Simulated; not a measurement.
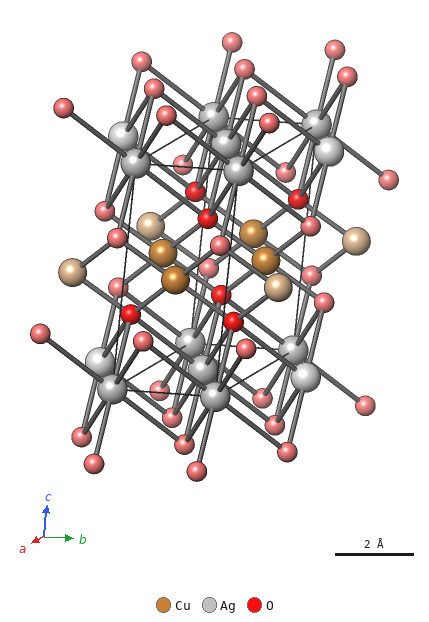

Fig. 1: The input geometry (ball-and-stick view of the cell 2 times as large as that of the calculation, set on its symmetry axes, seen slightly off an axis; neighbours outside the cell are drawn fainter).

# CuAgO₂: geometry relaxation (part 1 of 2)

CuAgO₂ (4 atoms in the cell), computed with DFT, PBE, PAW with the program's default frozen-core files, scalar-relativistic, no spin polarisation.

The structure derives from an entry of the Crystallography Open Database. It belongs to a series of runs on one base structure; here: cell and atoms relaxed, PAW files.

## The program's output
```
Engine: dft, x86_64-unknown-linux-gnu
Pseudopotentials: kind: paw
Pseudopotential: Cu, paw, valence charge 19, recommended cutoff 420 eV (normal), Cu.paw
Pseudopotential: Ag, paw, valence charge 19, recommended cutoff 420 eV (normal), Ag.paw
Pseudopotential: O, paw, valence charge 6, recommended cutoff 420 eV (normal), O.paw
Functional definition: PBE
  parameter kappa = 0.804
  parameter beta = 0.06672455060314922
  exchange = pbe_x(kappa = kappa, mu = beta*pi^2/3)
  correlation = pbe_c(beta = beta)
Crystal: 4 atoms, lattice volume = 47.661 Å³
Basis set: ecut = 420 eV, 945 PW (Γ), exchange–correlation on 48×48×80 points (8 copies of the dense FFT grid, shifted against one another)
Bands: 30, of which v1, the nominal top of the filled ones, is band 25 counted from 1 (24 counted from 0)
Symmetry: 4 space group operations
Space group: C2/m (ITA 12), of the structure as read, at distance tolerance 3.6e-5 Å
k-points: 372 of 1372
Non-local potential: Cu, projectors of the file, l = 0: 3, l = 1: 2, l = 2: 3, l = 3: 1
Non-local potential: Ag, projectors of the file, l = 0: 3, l = 1: 2, l = 2: 2, l = 3: 1
Non-local potential: O, projectors of the file, l = 0: 2, l = 1: 2, l = 2: 1
PAW form: soft (Blöchl's): semilocal exchange-correlation on the pseudo side does not see the compensation charge
PAW one-centre angular grid: Cu, 590 points (default); XC on 64 Gauss nodes
PAW one-centre angular grid: Ag, 590 points (default); XC on 64 Gauss nodes
PAW one-centre angular grid: O, 110 points (default); XC on 64 Gauss nodes
Initial density: superposition of atomic densities (neutral atoms: chi_scale 0, normalization atom), corrected by the library's trained network
Initial wavefunctions: pseudopotential atomic-orbital guess
Functional: x = pbe(κ = 0.804, μ = 0.2195149727645171), c = pbe(β = 0.06672455060314922)
SCF iter   1: F=—  HF=-15346.970713 eV  |F-HF|=—  |Δ(HF+E_count)|=         —  Δρ=1.33e-2  dr2=7.61e-2  ethr=1.77e-3  ⟨swp⟩=5.8  Hψ=40473  notcnv=0
preconditioner: auto → Kerker (q_TF=auto, 2.750 Å⁻¹)  [metal: Δε(μ)=0.009 eV  Ē_g=11.119 eV  σ=0.050 eV  W_gap=0.05  n_scr=20 (ndim 8)  ℏωp=31.4 eV  f_vac=0.006  D(μ)=0.66/eV (n_scr^D=2)]
SCF iter   2: F=—  HF=-15346.963859 eV  |F-HF|=—  |Δ(HF+E_count)|=   6.85e-3  Δρ=3.64e-3  dr2=9.83e-3  ethr=1.52e-4  ⟨swp⟩=1.9  Hψ=14754  notcnv=0
SCF iter   3: F=—  HF=-15346.962473 eV  |F-HF|=—  |Δ(HF+E_count)|=   1.39e-3  Δρ=2.06e-3  dr2=5.44e-3  ethr=1.97e-5  ⟨swp⟩=1.6  Hψ=11616  notcnv=0
SCF iter   4: F=—  HF=-15346.961756 eV  |F-HF|=—  |Δ(HF+E_count)|=   7.17e-4  Δρ=7.01e-4  dr2=9.89e-4  ethr=1.09e-5  ⟨swp⟩=1.0  Hψ=11160  notcnv=0
SCF iter   5: F=—  HF=-15346.961568 eV  |F-HF|=—  |Δ(HF+E_count)|=   1.88e-4  Δρ=2.37e-4  dr2=9.44e-5  ethr=1.98e-6  ⟨swp⟩=2.1  Hψ=17603  notcnv=0
SCF iter   6: F=—  HF=-15346.961530 eV  |F-HF|=—  |Δ(HF+E_count)|=   3.79e-5  Δρ=1.14e-4  dr2=1.43e-5  ethr=1.89e-7  ⟨swp⟩=2.6  Hψ=18156  notcnv=0
SCF iter   7: F=—  HF=-15346.961528 eV  |F-HF|=—  |Δ(HF+E_count)|=   1.77e-6  Δρ=5.62e-5  dr2=1.63e-6  ethr=2.86e-8  ⟨swp⟩=2.0  Hψ=16849  notcnv=0
SCF iter   8: F=—  HF=-15346.961528 eV  |F-HF|=—  |Δ(HF+E_count)|=   4.35e-9  Δρ=1.67e-5  dr2=1.41e-7  ethr=3.26e-9  ⟨swp⟩=2.3  Hψ=17825  notcnv=0
SCF iter   9: F=-15346.961528 eV  HF=-15346.961528 eV  |F-HF|=1.40e-8  |Δ(HF+E_count)|=   1.55e-8  Δρ=7.87e-6  dr2=3.45e-8  ethr=2.00e-10  ⟨swp⟩=4.0  Hψ=37798  notcnv=0
SCF 1 converged in 9 iterations: F = -15346.961528 eV  dr2 = 3.45e-8
  greatest PAW one-centre occupation: 1.000 electrons in one spin orbital (limit 2), on the Ag atom at site 1 (counted from 0), in its partial waves of l = 0
relax step   1: F+E_penalty+E_count = -15346.96152783 eV  Δ(F+E_penalty+E_count) = +0.000e0 eV  max|allowed force component| = 3.817e-1 eV/Å  Δτ_max = 0.0000 Å  P = +3.497 GPa  Ω = 47.661 Å³  (9 SCF iters, dr2 threshold 1.00e-7 eV, accepted)
Crystal: 4 atoms, lattice volume = 49.599 Å³
Basis set: ecut = 420 eV, 957 PW (Γ), exchange–correlation on 48×48×80 points (8 copies of the dense FFT grid, shifted against one another)
Initial density: handed on by an earlier stage of this run
Initial wavefunctions: those handed on with the density
iter 1 solved again at ethr=1.29e-4 eV; its pass at ethr=3.10e-3 eV (dr2=6.43e-2 eV) is discarded
SCF iter   1: F=—  HF=-15347.004041 eV  |F-HF|=—  |Δ(HF+E_count)|=         —  Δρ=1.35e-2  dr2=6.45e-2  ethr=1.29e-4  ⟨swp⟩=1.0  Hψ=53498  notcnv=0
preconditioner: auto → LDOS  [metal: Δε(μ)=0.005 eV  Ē_g=10.921 eV  σ=0.050 eV  W_gap=0.03  n_scr=20 (ndim 8)  ℏωp=30.7 eV  f_vac=0.015  D(μ)=1.29/eV (n_scr^D=6)  β→1.0]
SCF iter   2: F=—  HF=-15346.996579 eV  |F-HF|=—  |Δ(HF+E_count)|=   7.46e-3  Δρ=4.15e-3  dr2=3.31e-3  ethr=1.29e-4  ⟨swp⟩=2.9  Hψ=18746  notcnv=0
SCF iter   3: F=—  HF=-15346.996017 eV  |F-HF|=—  |Δ(HF+E_count)|=   5.62e-4  Δρ=2.11e-3  dr2=1.35e-3  ethr=6.61e-6  ⟨swp⟩=2.0  Hψ=21867  notcnv=0
SCF iter   4: F=—  HF=-15346.995793 eV  |F-HF|=—  |Δ(HF+E_count)|=   2.24e-4  Δρ=7.11e-4  dr2=1.27e-4  ethr=2.70e-6  ⟨swp⟩=2.0  Hψ=19819  notcnv=0
SCF iter   5: F=—  HF=-15346.995733 eV  |F-HF|=—  |Δ(HF+E_count)|=   6.06e-5  Δρ=2.33e-4  dr2=1.34e-5  ethr=2.54e-7  ⟨swp⟩=2.7  Hψ=17038  notcnv=0
SCF iter   6: F=—  HF=-15346.995729 eV  |F-HF|=—  |Δ(HF+E_count)|=   3.31e-6  Δρ=5.44e-5  dr2=8.11e-7  ethr=2.69e-8  ⟨swp⟩=2.0  Hψ=16226  notcnv=0
SCF iter   7: F=-15346.995729 eV  HF=-15346.995729 eV  |F-HF|=1.76e-8  |Δ(HF+E_count)|=   1.28e-7  Δρ=7.52e-6  dr2=1.51e-8  ethr=8.00e-10  ⟨swp⟩=4.0  Hψ=37586  notcnv=0
SCF 2 converged in 7 iterations: F = -15346.995729 eV  dr2 = 1.51e-8
relax step   2: F+E_penalty+E_count = -15346.99572929 eV  Δ(F+E_penalty+E_count) = -3.420e-2 eV  max|allowed force component| = 2.585e-1 eV/Å  Δτ_max = 0.0487 Å  P = +0.274 GPa  Ω = 49.599 Å³  energy of the carried Pulay correction = -6.789e-3 eV  (7 SCF iters, dr2 threshold 4.00e-7 eV, accepted)
[... from here on the SCF iterations and repeated set-up lines of each step are left out, up to the last step ...]
SCF 3 converged in 8 iterations: F = -15347.016517 eV  dr2 = 1.33e-8
relax step   3: F+E_penalty+E_count = -15347.01651660 eV  Δ(F+E_penalty+E_count) = -2.079e-2 eV  max|allowed force component| = 8.231e-2 eV/Å  Δτ_max = 0.0787 Å  P = -0.559 GPa  Ω = 50.888 Å³  energy of the carried Pulay correction = -1.115e-2 eV  (8 SCF iters, dr2 threshold 4.00e-7 eV, accepted)
SCF 4 converged in 6 iterations: F = -15347.018197 eV  dr2 = 1.58e-7
relax step   4: F+E_penalty+E_count = -15347.01819736 eV  Δ(F+E_penalty+E_count) = -1.681e-3 eV  max|allowed force component| = 7.633e-2 eV/Å  Δτ_max = 0.0254 Å  P = -0.332 GPa  Ω = 51.073 Å³  energy of the carried Pulay correction = -1.177e-2 eV  (6 SCF iters, dr2 threshold 4.00e-7 eV, accepted)
SCF 5 converged in 7 iterations: F = -15347.019355 eV  dr2 = 2.58e-9
relax step   5: F+E_penalty+E_count = -15347.01935461 eV  Δ(F+E_penalty+E_count) = -1.157e-3 eV  max|allowed force component| = 6.161e-2 eV/Å  Δτ_max = 0.0217 Å  P = -0.204 GPa  Ω = 51.247 Å³  energy of the carried Pulay correction = -1.235e-2 eV  (7 SCF iters, dr2 threshold 4.00e-7 eV, accepted)
SCF 6 converged in 6 iterations: F = -15347.019730 eV  dr2 = 2.35e-7
relax step   6: F+E_penalty+E_count = -15347.01973033 eV  Δ(F+E_penalty+E_count) = -3.757e-4 eV  max|allowed force component| = 1.074e-2 eV/Å  Δτ_max = 0.0156 Å  P = +0.055 GPa  Ω = 51.342 Å³  energy of the carried Pulay correction = -1.267e-2 eV  (6 SCF iters, dr2 threshold 3.58e-7 eV, accepted)
SCF 7 converged in 5 iterations: F = -15347.019618 eV  dr2 = 4.95e-8
relax step   7: F+E_penalty+E_count = -15347.01961809 eV  Δ(F+E_penalty+E_count) = +1.122e-4 eV  max|allowed force component| = 1.161e-3 eV/Å  Δτ_max = 0.0043 Å  P = -0.020 GPa  Ω = 51.401 Å³  energy of the carried Pulay correction = -1.286e-2 eV  (5 SCF iters, dr2 threshold 8.40e-8 eV, accepted)
SCF 8 converged in 5 iterations: F = -15347.019678 eV  dr2 = 1.35e-8
relax step   8: F+E_penalty+E_count = -15347.01967759 eV  Δ(F+E_penalty+E_count) = -5.950e-5 eV  max|allowed force component| = 7.541e-4 eV/Å  Δτ_max = 0.0020 Å  P = -0.006 GPa  Ω = 51.388 Å³  energy of the carried Pulay correction = -1.282e-2 eV  (5 SCF iters, dr2 threshold 1.61e-8 eV, accepted)
SCF 9 converged in 9 iterations: F = -15347.041357 eV  dr2 = 1.30e-11
relax step   9: F+E_penalty+E_count = -15347.04135676 eV  Δ(F+E_penalty+E_count) = -2.168e-2 eV  max|allowed force component| = 1.047e-4 eV/Å  Δτ_max = 0.0000 Å  P = +0.621 GPa  Ω = 51.388 Å³  stress off target by 1.06e0 GPa  SCF on the basis re-selected at this cell (its energy is not comparable with the rows above)  (9 SCF iters)
SCF 10 converged in 7 iterations: F = -15347.041951 eV  dr2 = 4.88e-8
relax step  10: F+E_penalty+E_count = -15347.04195127 eV  Δ(F+E_penalty+E_count) = -5.945e-4 eV  max|allowed force component| = 7.976e-3 eV/Å  Δτ_max = 0.0164 Å  P = +0.119 GPa  Ω = 52.219 Å³  energy of the carried Pulay correction = -3.022e-3 eV  (7 SCF iters, dr2 threshold 4.00e-7 eV, accepted)
SCF 11 converged in 7 iterations: F = -15347.038862 eV  dr2 = 1.01e-7
relax step  11: F+E_penalty+E_count = -15347.03886237 eV  Δ(F+E_penalty+E_count) = +3.089e-3 eV  max|allowed force component| = 7.282e-2 eV/Å  Δτ_max = 0.0443 Å  P = +0.718 GPa  Ω = 52.811 Å³  energy of the carried Pulay correction = -5.490e-3 eV  (7 SCF iters, dr2 threshold 3.64e-7 eV, rejected (line search))
SCF 12 converged in 11 iterations: F = -15347.041272 eV  dr2 = 3.69e-12
relax step  12: F+E_penalty+E_count = -15347.04127216 eV  Δ(F+E_penalty+E_count) = +6.791e-4 eV  max|allowed force component| = 1.121e-2 eV/Å  Δτ_max = 0.0109 Å  P = -0.074 GPa  Ω = 52.615 Å³  energy of the carried Pulay correction = -4.605e-3 eV  (11 SCF iters, accepted)
SCF 13 converged in 6 iterations: F = -15347.040724 eV  dr2 = 6.38e-8
relax step  13: F+E_penalty+E_count = -15347.04072418 eV  Δ(F+E_penalty+E_count) = +5.480e-4 eV  max|allowed force component| = 6.439e-3 eV/Å  Δτ_max = 0.0139 Å  P = -0.027 GPa  Ω = 52.815 Å³  energy of the carried Pulay correction = -5.487e-3 eV  (6 SCF iters, dr2 threshold 7.67e-8 eV, accepted)
SCF 14 converged in 5 iterations: F = -15347.040819 eV  dr2 = 7.42e-9
relax step  14: F+E_penalty+E_count = -15347.04081891 eV  Δ(F+E_penalty+E_count) = -9.473e-5 eV  max|allowed force component| = 3.387e-3 eV/Å  Δτ_max = 0.0003 Å  P = +0.028 GPa  Ω = 52.792 Å³  energy of the carried Pulay correction = -5.398e-3 eV  (5 SCF iters, dr2 threshold 1.04e-8 eV, accepted)
SCF 15 converged in 5 iterations: F = -15347.040814 eV  dr2 = 2.73e-9
relax step  15: F+E_penalty+E_count = -15347.04081431 eV  Δ(F+E_penalty+E_count) = +4.602e-6 eV  max|allowed force component| = 4.749e-4 eV/Å  Δτ_max = 0.0003 Å  P = +0.007 GPa  Ω = 52.794 Å³  energy of the carried Pulay correction = -5.405e-3 eV  (5 SCF iters, dr2 threshold 7.31e-9 eV, accepted)
SCF 16 converged in 8 iterations: F = -15347.047559 eV  dr2 = 1.99e-11
relax step  16: F+E_penalty+E_count = -15347.04755948 eV  Δ(F+E_penalty+E_count) = -6.745e-3 eV  max|allowed force component| = 1.896e-4 eV/Å  Δτ_max = 0.0000 Å  P = +0.091 GPa  Ω = 52.794 Å³  stress off target by 3.03e-1 GPa  SCF on the basis re-selected at this cell (its energy is not comparable with the rows above)  (8 SCF iters)
SCF 17 converged in 6 iterations: F = -15347.047172 eV  dr2 = 2.46e-8
relax step  17: F+E_penalty+E_count = -15347.04717178 eV  Δ(F+E_penalty+E_count) = +3.877e-4 eV  max|allowed force component| = 2.647e-3 eV/Å  Δτ_max = 0.0098 Å  P = +0.035 GPa  Ω = 53.071 Å³  energy of the carried Pulay correction = -1.068e-3 eV  (6 SCF iters, dr2 threshold 2.30e-7 eV, accepted)
SCF 18 converged in 7 iterations: F = -15347.046726 eV  dr2 = 6.64e-9
relax step  18: F+E_penalty+E_count = -15347.04672618 eV  Δ(F+E_penalty+E_count) = +4.456e-4 eV  max|allowed force component| = 1.114e-3 eV/Å  Δτ_max = 0.0081 Å  P = -0.010 GPa  Ω = 53.209 Å³  energy of the carried Pulay correction = -1.629e-3 eV  (7 SCF iters, dr2 threshold 2.33e-8 eV, accepted)
SCF 19 converged in 7 iterations: F = -15347.048772 eV  dr2 = 1.80e-11
relax step  19: F+E_penalty+E_count = -15347.04877169 eV  Δ(F+E_penalty+E_count) = -2.046e-3 eV  max|allowed force component| = 1.570e-3 eV/Å  Δτ_max = 0.0000 Å  P = +0.011 GPa  Ω = 53.209 Å³  stress off target by 1.24e-1 GPa  SCF on the basis re-selected at this cell (its energy is not comparable with the rows above)  (7 SCF iters)
SCF 20 converged in 6 iterations: F = -15347.048487 eV  dr2 = 3.06e-8
relax step  20: F+E_penalty+E_count = -15347.04848746 eV  Δ(F+E_penalty+E_count) = +2.842e-4 eV  max|allowed force component| = 2.149e-3 eV/Å  Δτ_max = 0.0107 Å  P = -0.003 GPa  Ω = 53.331 Å³  energy of the carried Pulay correction = -5.145e-4 eV  (6 SCF iters, dr2 threshold 3.85e-8 eV, accepted)
SCF 21 converged in 7 iterations: F = -15347.049109 eV  dr2 = 1.28e-11
relax step  21: F+E_penalty+E_count = -15347.04910865 eV  Δ(F+E_penalty+E_count) = -6.212e-4 eV  max|allowed force component| = 2.432e-3 eV/Å  Δτ_max = 0.0000 Å  P = +0.003 GPa  Ω = 53.331 Å³  stress off target by 7.49e-2 GPa  SCF on the basis re-selected at this cell (its energy is not comparable with the rows above)  (7 SCF iters)
SCF 22 converged in 6 iterations: F = -15347.048924 eV  dr2 = 6.54e-9
relax step  22: F+E_penalty+E_count = -15347.04892359 eV  Δ(F+E_penalty+E_count) = +1.851e-4 eV  max|allowed force component| = 2.350e-3 eV/Å  Δτ_max = 0.0061 Å  P = -0.033 GPa  Ω = 53.393 Å³  energy of the carried Pulay correction = -2.598e-4 eV  (6 SCF iters, dr2 threshold 1.40e-8 eV, accepted)
SCF 23 converged in 6 iterations: F = -15347.049043 eV  dr2 = 4.46e-10
relax step  23: F+E_penalty+E_count = -15347.04904261 eV  Δ(F+E_penalty+E_count) = -1.190e-4 eV  max|allowed force component| = 5.003e-3 eV/Å  Δτ_max = 0.0012 Å  P = +0.055 GPa  Ω = 53.353 Å³  energy of the carried Pulay correction = -1.323e-4 eV  (6 SCF iters, dr2 threshold 7.67e-9 eV, rejected (line search))
SCF 24 converged in 7 iterations: F = -15347.048985 eV  dr2 = 9.55e-12
relax step  24: F+E_penalty+E_count = -15347.04898471 eV  Δ(F+E_penalty+E_count) = -6.112e-5 eV  max|allowed force component| = 9.914e-5 eV/Å  Δτ_max = 0.0002 Å  P = -0.001 GPa  Ω = 53.376 Å³  energy of the carried Pulay correction = -2.016e-4 eV  (7 SCF iters, accepted)
iter 1 solved again at ethr=2.29e-7 eV; its pass at ethr=3.10e-3 eV (dr2=1.15e-4 eV) is discarded
SCF iter   1: F=—  HF=-15347.049142 eV  |F-HF|=—  |Δ(HF+E_count)|=         —  Δρ=1.21e-4  dr2=2.43e-7  ethr=2.29e-7  ⟨swp⟩=3.0  Hψ=71758  notcnv=0
preconditioner: auto → LDOS  [metal: Δε(μ)=0.008 eV  Ē_g=10.685 eV  σ=0.050 eV  W_gap=0.04  n_scr=20 (ndim 8)  ℏωp=29.6 eV  f_vac=0.069  D(μ)=1.52/eV (n_scr^D=8)  β→1.0]
SCF iter   2: F=—  HF=-15347.049236 eV  |F-HF|=—  |Δ(HF+E_count)|=   9.47e-5  Δρ=8.77e-6  dr2=2.71e-8  ethr=4.87e-10  ⟨swp⟩=2.0  Hψ=17994  notcnv=0
SCF iter   3: F=—  HF=-15347.049236 eV  |F-HF|=—  |Δ(HF+E_count)|=   2.57e-9  Δρ=6.06e-6  dr2=1.01e-8  ethr=5.42e-11  ⟨swp⟩=2.0  Hψ=19611  notcnv=0
SCF iter   4: F=—  HF=-15347.049236 eV  |F-HF|=—  |Δ(HF+E_count)|=   2.36e-9  Δρ=1.65e-6  dr2=9.80e-10  ethr=2.03e-11  ⟨swp⟩=2.0  Hψ=19703  notcnv=0
SCF iter   5: F=—  HF=-15347.049236 eV  |F-HF|=—  |Δ(HF+E_count)|=  7.28e-11  Δρ=8.75e-7  dr2=2.57e-10  ethr=1.96e-12  ⟨swp⟩=1.4  Hψ=12891  notcnv=0
SCF iter   6: F=-15347.049236 eV  HF=-15347.049236 eV  |F-HF|=1.27e-11  |Δ(HF+E_count)|=  4.91e-11  Δρ=2.18e-7  dr2=2.12e-11  ethr=1.00e-12  ⟨swp⟩=3.0  Hψ=40069  notcnv=0
SCF 25 converged in 6 iterations: F = -15347.049236 eV  dr2 = 2.12e-11
relax step  25: F+E_penalty+E_count = -15347.04923642 eV  Δ(F+E_penalty+E_count) = -2.517e-4 eV  max|allowed force component| = 7.922e-5 eV/Å  Δτ_max = 0.0000 Å  P = +0.001 GPa  Ω = 53.376 Å³  stress off target by 3.21e-2 GPa  SCF on the basis re-selected at this cell (its energy is not comparable with the rows above)  (6 SCF iters)
```

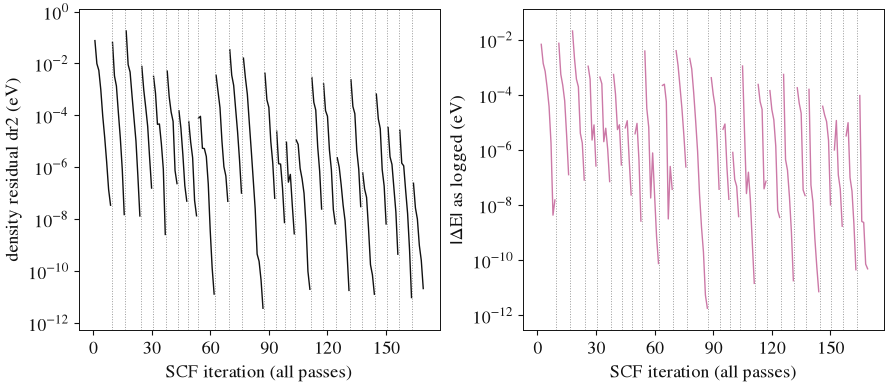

Fig. 2: Convergence of the self-consistent field: density residual dr2 and size of the energy change against the SCF iteration. The dotted lines part the SCF passes of the relaxation: geometry steps, rejected trials and re-solves on a re-selected basis. The 25 passes take 5 to 11 iterations each, 169 in all.

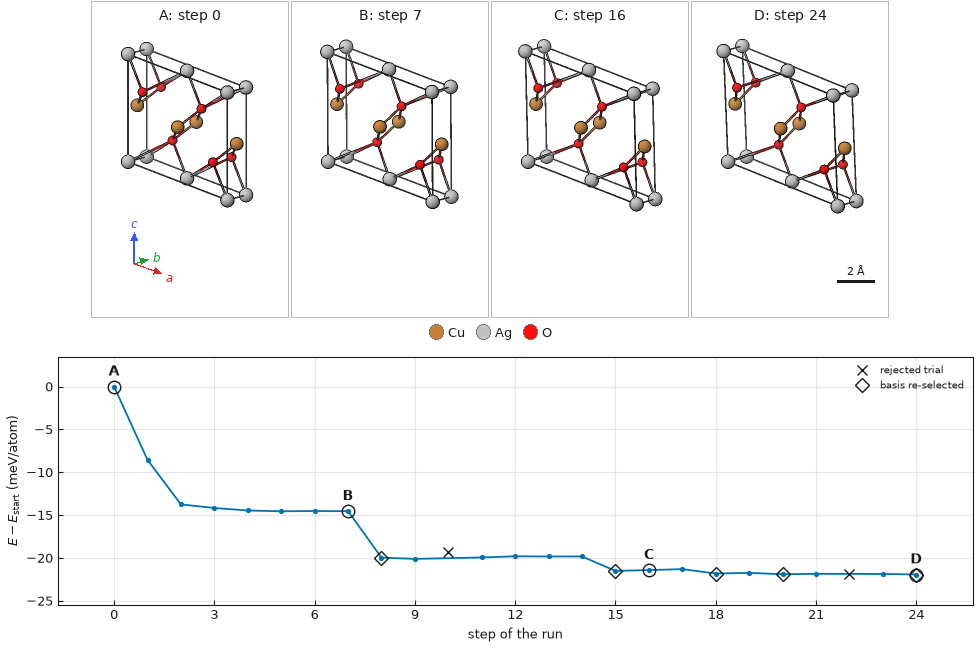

Fig. 3: Frames of the relaxation (ball-and-stick view of the cell 2 times as large as that of the calculation, set on its symmetry axes, seen slightly off an axis) above the curves, on which the letters mark them (the first geometry is step 0 here and step 1 in the log).

Cost: the run behind this (4 atoms in its input) took 4.7 min on one thread of Intel Xeon 6975P-C (Granite Rapids), with a peak memory of 0.76 GiB. The command was `dft run input.yaml --threads 1 --pin off --max-ram 3072MiB --backend cpu --events-out ev --progress --plain --runs-dir out`. The host was shared with other jobs. The program was a development build.
